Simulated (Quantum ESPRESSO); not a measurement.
# DyClO: which magnetic order is lowest

A self-consistent run ends on one state, which hangs on the start. Several orders of DyClO are started in Quantum ESPRESSO and their energies compared.

Method: PBE with U = 7.5 eV on Dy f (atomic projectors); plane waves with SSSP 1.3 efficiency PBE potentials, no spin-orbit coupling, in Quantum ESPRESSO 7.5.

### 1. Set-up

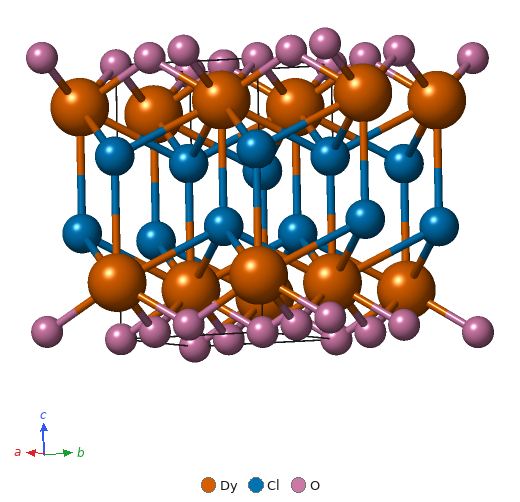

The starting structure, seen slightly off an axis (dysprosium orange, chlorine blue, oxygen pink). 2×2×1 cells are drawn. Some periodic images of atoms are drawn too.

As a file:

```cif
data_structure
_symmetry_space_group_name_H-M 'P 1'
_symmetry_Int_Tables_number 1
_cell_length_a 3.9102
_cell_length_b 3.9102
_cell_length_c 6.7236
_cell_angle_alpha 90.000
_cell_angle_beta 90.000
_cell_angle_gamma 90.000
_cell_volume 102.80
loop_
_atom_site_label
_atom_site_type_symbol
_atom_site_fract_x
_atom_site_fract_y
_atom_site_fract_z
_atom_site_occupancy
Dy1 Dy 0.00000 0.50000 0.16687 1
Dy2 Dy 0.50000 0.00000 0.83313 1
Cl3 Cl 0.00000 0.50000 0.62777 1
Cl4 Cl 0.50000 0.00000 0.37223 1
O5 O 0.00000 0.00000 0.00000 1
O6 O 0.50000 0.50000 0.00000 1
```

The cell comes from Materials Project 2023-11-01, a database of computed structures, and need not be the stable phase.

### 2. Start 1: ferro ++

The signs are those of the starting moments on the seeded atoms, the atoms that are given a moment.

The input, pw.in:

```
&CONTROL
  calculation = 'scf'
  prefix = 'pwscf'
  outdir = './tmp'
  pseudo_dir = './pseudo'
  disk_io = 'nowf'
  tprnfor = .true.
  tstress = .true.
/
&SYSTEM
  ibrav = 0
  celldm(1) = 8
  nat = 6
  ntyp = 3
  ecutwfc = 55
  ecutrho = 440
  nbnd = 49
  occupations = 'smearing'
  smearing = 'fd'
  degauss = 0.00734986
  nspin = 2
  starting_magnetization(1) = 0.25
  starting_magnetization(2) = 0
  starting_magnetization(3) = 0
/
&ELECTRONS
  conv_thr = 1.2d-08
  electron_maxstep = 150
  mixing_beta = 0.3
/
ATOMIC_SPECIES
Dy    162.5000 Dy.paw.z_20.atompaw.wentzcovitch.v1.2.upf
Cl     35.4500 cl_pbe_v1.4.uspp.F.UPF
O      15.9990 O.pbe-n-kjpaw_psl.0.1.UPF
CELL_PARAMETERS alat
   0.9236482881905    0.0000000000000    0.0000000000000
   0.0000000000000    0.9236482881905    0.0000000000000
   0.0000000000000    0.0000000000000    1.5882307149354
ATOMIC_POSITIONS crystal
Dy      0.0000000000    0.5000000000    0.1668660000
Dy      0.5000000000    0.0000000000    0.8331340000
Cl      0.0000000000    0.5000000000    0.6277660000
Cl      0.5000000000    0.0000000000    0.3722340000
O       0.0000000000    0.0000000000    0.0000000000
O       0.5000000000    0.5000000000    0.0000000000
K_POINTS automatic
6 6 6 0 0 0
HUBBARD {atomic}
U Dy-4f 7.5000
```

Launch:

```bash
$ OMP_NUM_THREADS=1 mpirun -n 4 pw.x -nk 4 -in pw.in > pw.out
```

The program printed:

```text
Program PWSCF v.7.5 starts

     file Dy.paw.z_20.atompaw.wentzcovitch.v1.2.upf: wavefunction(s)  6S 0P 5D 0D 4F 0F renormalized
     file O.pbe-n-kjpaw_psl.0.1.UPF: wavefunction(s)  2P renormalized
     Message from routine setup:
     using ibrav=0 with symmetry is DISCOURAGED, use correct ibrav instead

     K-points division:     npool     =       4
     Subspace diagonalization in iterative solution of the eigenvalue problem:

     G-vector sticks info
     --------------------
     sticks:   dense  smooth     PW     G-vecs:    dense   smooth      PW
     Sum        1901     949    285               108073    38175    6141

     Using Slab Decomposition

     bravais-lattice index     =            0
     lattice parameter (alat)  =       8.0000  a.u.
     unit-cell volume          =     693.7401 (a.u.)^3
     number of atoms/cell      =            6
     number of atomic types    =            3
     number of electrons       =        66.00
     number of Kohn-Sham states=           49
     kinetic-energy cutoff     =      55.0000  Ry
     charge density cutoff     =     440.0000  Ry
     scf convergence threshold =      1.2E-08
     mixing beta               =       0.3000
     number of iterations used =            8  plain     mixing
     Exchange-correlation= SLA  PW   PBX  PBC
                           (   1   4   3   4   0   0   0)
     Hubbard projectors: atomic
     Hubbard parameters of DFT+U (Dudarev formulation) in eV:
     U(Dy-4f) =  7.5000

     Internal variables: lda_plus_u =T, lda_plus_u_kind = 0

     Internal variables: orbital_resolved =F, hub_pot_fix =F, apply_U = F

     celldm(1)=   8.000000  celldm(2)=   0.000000  celldm(3)=   0.000000
     celldm(4)=   0.000000  celldm(5)=   0.000000  celldm(6)=   0.000000

     crystal axes: (cart. coord. in units of alat)
               a(1) = (   0.923648   0.000000   0.000000 )
               a(2) = (   0.000000   0.923648   0.000000 )
               a(3) = (   0.000000   0.000000   1.588231 )

     reciprocal axes: (cart. coord. in units 2 pi/alat)
               b(1) = (  1.082663  0.000000  0.000000 )
               b(2) = (  0.000000  1.082663  0.000000 )
               b(3) = (  0.000000  0.000000  0.629631 )

     PseudoPot. # 1 for Dy read from file:
     Dy.paw.z_20.atompaw.wentzcovitch.v1.2.upf
     Pseudo is Projector augmented-wave + core cor, Zval = 20.0
     Generated using ATOMPAW code
     Shape of augmentation charge: BESSEL
     Using radial grid of 1112 points,  8 beta functions with:
                l(1) =   0
                l(2) =   0
                l(3) =   1
                l(4) =   1
                l(5) =   2
                l(6) =   2
                l(7) =   3
                l(8) =   3
     Q(r) pseudized with 0 coefficients

     PseudoPot. # 2 for Cl read from file:
     cl_pbe_v1.4.uspp.F.UPF
     Pseudo is Ultrasoft + core correction, Zval =  7.0
     Generated by new atomic code, or converted to UPF format
     Using radial grid of  909 points,  6 beta functions with:
                l(1) =   0
                l(2) =   0
                l(3) =   1
                l(4) =   1
                l(5) =   2
                l(6) =   2
     Q(r) pseudized with  8 coefficients,  rinner =    1.300   1.300   1.300
                                                       1.300   1.300

     PseudoPot. # 3 for O  read from file:
     O.pbe-n-kjpaw_psl.0.1.UPF
     Pseudo is Projector augmented-wave + core cor, Zval =  6.0
     Generated using "atomic" code by A. Dal Corso  v.5.0.99 svn rev. 10869
     Shape of augmentation charge: BESSEL
     Using radial grid of 1095 points,  4 beta functions with:
                l(1) =   0
                l(2) =   0
                l(3) =   1
                l(4) =   1
     Q(r) pseudized with 0 coefficients

     atomic species   valence    mass     pseudopotential
     Dy               20.00   162.50000     Dy( 1.00)
     Cl                7.00    35.45000     Cl( 1.00)
     O                 6.00    15.99900     O ( 1.00)

     Starting magnetic structure
     atomic species   magnetization
     Dy              0.250
     Cl              0.000
     O               0.000

     16 Sym. Ops., with inversion, found ( 8 have fractional translation)

   Cartesian axes

     site n.     atom                  positions (alat units)
         1        Dy     tau(   1) = (   0.0000000   0.4618241   0.2650217  )
         2        Dy     tau(   2) = (   0.4618241   0.0000000   1.3232090  )
         3        Cl     tau(   3) = (   0.0000000   0.4618241   0.9970372  )
         4        Cl     tau(   4) = (   0.4618241   0.0000000   0.5911935  )
         5        O      tau(   5) = (   0.0000000   0.0000000   0.0000000  )
         6        O      tau(   6) = (   0.4618241   0.4618241   0.0000000  )

     number of k points=    40  Fermi-Dirac smearing, width (Ry)=  0.0073
                       cart. coord. in units 2pi/alat
        k(    1) = (   0.0000000   0.0000000   0.0000000), wk =   0.0046296
        k(    2) = (   0.0000000   0.0000000   0.1049386), wk =   0.0092593
        k(    3) = (   0.0000000   0.0000000   0.2098771), wk =   0.0092593
        k(    4) = (   0.0000000   0.0000000  -0.3148157), wk =   0.0046296
        k(    5) = (   0.0000000   0.1804439   0.0000000), wk =   0.0185185
        [... 35 further k-points ...]

     Dense  grid:   108073 G-vectors     FFT dimensions: (  50,  50,  90)

     Smooth grid:    38175 G-vectors     FFT dimensions: (  36,  36,  60)

     Generating pointlists ...
     new r_m :   0.2196 (alat units)  1.7571 (a.u.) for type    1
     new r_m :   0.3011 (alat units)  2.4091 (a.u.) for type    2
     new r_m :   0.2196 (alat units)  1.7571 (a.u.) for type    3

     Initial potential from superposition of free atoms

     starting charge      65.9923, renormalised to      66.0000

     negative rho (up, down):  1.462E-02 1.490E-02

     STARTING HUBBARD OCCUPATIONS:

     =================== HUBBARD OCCUPATIONS ===================
     ------------------------ ATOM    1 ------------------------
     Tr[ns(  1)] (up, down, total) =   7.00000  2.00000  9.00000
     Atomic magnetic moment for atom   1 =   5.00000
     [... lines left out ...]
     ------------------------ ATOM    2 ------------------------
     Tr[ns(  2)] (up, down, total) =   7.00000  2.00000  9.00000
     Atomic magnetic moment for atom   2 =   5.00000
     [... lines left out ...]
     Number of occupied Hubbard levels =   18.0000

     Atomic wfc used for Hubbard projectors are NOT orthogonalized

     Starting wfcs are   80 randomized atomic wfcs
     Checking if some PAW data can be deallocated...

     Self-consistent Calculation

     iteration #  1     ecut=    55.00 Ry     beta= 0.30
     Davidson diagonalization with overlap
     ethr =  1.00E-02,  avg # of iterations =  2.6

     =================== HUBBARD OCCUPATIONS ===================
     ------------------------ ATOM    1 ------------------------
     Tr[ns(  1)] (up, down, total) =   7.00270  2.04509  9.04780
     Atomic magnetic moment for atom   1 =   4.95761
     [... lines left out ...]
     ------------------------ ATOM    2 ------------------------
     Tr[ns(  2)] (up, down, total) =   7.00270  2.04509  9.04780
     Atomic magnetic moment for atom   2 =   4.95761
     [... lines left out ...]
     Number of occupied Hubbard levels =   18.0956

     negative rho (up, down):  1.476E-02 1.501E-02

     total energy              =   -1704.20924975 Ry
     estimated scf accuracy    <       1.70849123 Ry

     total magnetization       =    10.00 Bohr mag/cell
     absolute magnetization    =    10.28 Bohr mag/cell

     iteration #  2     ecut=    55.00 Ry     beta= 0.30
     Davidson diagonalization with overlap
     ethr =  2.59E-03,  avg # of iterations =  2.1

     negative rho (up, down):  1.479E-02 1.502E-02

     total energy              =   -1704.78754085 Ry
     estimated scf accuracy    <       0.72714765 Ry

     total magnetization       =    10.00 Bohr mag/cell
     absolute magnetization    =    10.28 Bohr mag/cell

     iteration #  3     ecut=    55.00 Ry     beta= 0.30
     Davidson diagonalization with overlap
     ethr =  1.10E-03,  avg # of iterations =  1.6

     negative rho (up, down):  1.470E-02 1.486E-02

     total energy              =   -1705.04778802 Ry
     estimated scf accuracy    <       0.46611171 Ry

     total magnetization       =    10.00 Bohr mag/cell
     absolute magnetization    =    10.28 Bohr mag/cell

     [... further iterations left out ...]

     iteration # 17     ecut=    55.00 Ry     beta= 0.30
     Davidson diagonalization with overlap
     ethr =  1.37E-10,  avg # of iterations =  7.2

     negative rho (up, down):  1.448E-02 1.451E-02

     total energy              =   -1705.41531185 Ry
     estimated scf accuracy    <       0.00000011 Ry

     total magnetization       =    10.00 Bohr mag/cell
     absolute magnetization    =    10.16 Bohr mag/cell

     iteration # 18     ecut=    55.00 Ry     beta= 0.30
     Davidson diagonalization with overlap
     ethr =  1.37E-10,  avg # of iterations =  2.2

     negative rho (up, down):  1.448E-02 1.451E-02

     total energy              =   -1705.41531259 Ry
     estimated scf accuracy    <       0.00000006 Ry

     total magnetization       =    10.00 Bohr mag/cell
     absolute magnetization    =    10.16 Bohr mag/cell

     iteration # 19     ecut=    55.00 Ry     beta= 0.30
     Davidson diagonalization with overlap
     ethr =  9.47E-11,  avg # of iterations =  1.2

     negative rho (up, down):  1.448E-02 1.451E-02

     total energy              =   -1705.41531252 Ry
     estimated scf accuracy    <       0.00000002 Ry

     total magnetization       =    10.00 Bohr mag/cell
     absolute magnetization    =    10.16 Bohr mag/cell

     iteration # 20     ecut=    55.00 Ry     beta= 0.30
     Davidson diagonalization with overlap
     ethr =  3.15E-11,  avg # of iterations =  2.1

     negative rho (up, down):  1.448E-02 1.451E-02

     Magnetic moment per site  (integrated on atomic sphere of radius R)
     atom   1 (R=0.220)  charge= 15.8255  magn=  4.9298
     atom   2 (R=0.220)  charge= 15.8255  magn=  4.9298
     atom   3 (R=0.301)  charge=  6.6978  magn= -0.0091
     atom   4 (R=0.301)  charge=  6.6978  magn= -0.0091
     atom   5 (R=0.220)  charge=  6.1213  magn= -0.0256
     atom   6 (R=0.220)  charge=  6.1213  magn= -0.0256

     End of self-consistent calculation

     =================== HUBBARD OCCUPATIONS ===================
     ------------------------ ATOM    1 ------------------------
     Tr[ns(  1)] (up, down, total) =   7.00330  2.04180  9.04510
     Atomic magnetic moment for atom   1 =   4.96150
     [... lines left out ...]
     ------------------------ ATOM    2 ------------------------
     Tr[ns(  2)] (up, down, total) =   7.00330  2.04180  9.04510
     Atomic magnetic moment for atom   2 =   4.96150
     [... lines left out ...]
     Number of occupied Hubbard levels =   18.0902

     [... lines left out ...]
     the Fermi energy is    11.6754 ev

!    total energy              =   -1705.41531264 Ry
     estimated scf accuracy    <          7.1E-09 Ry
     smearing contrib. (-TS)   =      -0.00000000 Ry
     internal energy E=F+TS    =   -1705.41531264 Ry

     The total energy is F=E-TS. E is the sum of the following terms:
     one-electron contribution =    -430.92181962 Ry
     hartree contribution      =     249.78280312 Ry
     xc contribution           =     -90.20067541 Ry
     ewald contribution        =    -455.67709071 Ry
     Hubbard energy            =       0.02100190 Ry
     one-center paw contrib.   =    -978.41953192 Ry

     total magnetization       =    10.00 Bohr mag/cell
     absolute magnetization    =    10.15 Bohr mag/cell

     convergence has been achieved in  20 iterations

     negative rho (up, down):  1.448E-02 1.451E-02

     Forces acting on atoms (cartesian axes, Ry/au):

     atom    1 type  1   force =     0.00000000    0.00000000    0.02167545
     atom    2 type  1   force =     0.00000000    0.00000000   -0.02167545
     atom    3 type  2   force =     0.00000000    0.00000000    0.00119469
     atom    4 type  2   force =     0.00000000    0.00000000   -0.00119469
     atom    5 type  3   force =     0.00000000    0.00000000    0.00000000
     atom    6 type  3   force =     0.00000000    0.00000000    0.00000000

     Total force =     0.030700     Total SCF correction =     0.000190

     Computing stress (Cartesian axis) and pressure

     negative rho (up, down):  1.448E-02 1.451E-02
          total   stress  (Ry/bohr**3)                   (kbar)     P=       34.04
   0.00023880   0.00000000   0.00000000           35.13        0.00        0.00
   0.00000000   0.00023880   0.00000000            0.00       35.13        0.00
   0.00000000   0.00000000   0.00021668            0.00        0.00       31.88

=------------------------------------------------------------------------------=
   JOB DONE.
=------------------------------------------------------------------------------=
```

Elapsed: 4.1 min, on 4 MPI ranks of Arm Neoverse V2, shared host; peak memory 1.8 GiB; 17 min of CPU time.

Spin moment in the atom's sphere by atom:

```
atom  spin moment in the atom's sphere (μB)
 Dy1                                   4.93
 Dy2                                   4.93
 Cl3                                  -0.01
 Cl4                                  -0.01
  O5                                  -0.03
  O6                                  -0.03
```

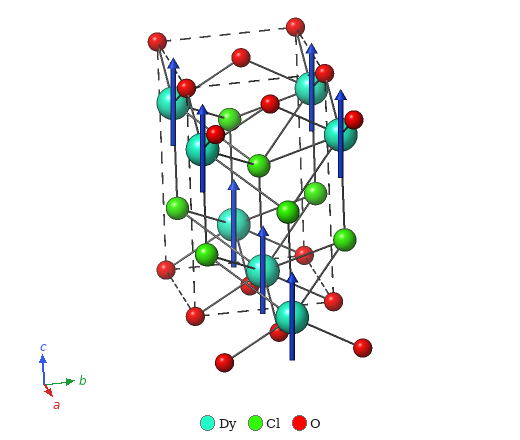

Spin moment in the atom's sphere as arrows, the longest 4.93 μB. Up and down stand for the sign. Arrows give size and sign along the axis of quantisation, drawn up and down the page. 2×1×1 cells are drawn. Some periodic images of atoms are drawn too.

Read from the output:

```yaml
smearing_term_ts: 2.90e-10 eV
pressure: 3.405 GPa
magnetization: 10 μB
absolute_magnetization: 10.15 μB
final_state: ferromagnetic
```

(Continued in part 2 of 2.)

[Logs and program files are shortened in this print: banners, set-up blocks, solver, clock and traceback lines can be left out without a mark of their own.]

[Logs are printed without paths, hosts, clocks, repeated set-up lines and the standing remarks that a program may print on its own settings, such as how far it seeks lower states.]

[Hosts, paths, dates, database ids (printed as entryN), source tags and the programs' standing remarks are cut or masked in the printed files.]

[Where a cell is said to come from a database of computed structures, the database is the Materials Project.]
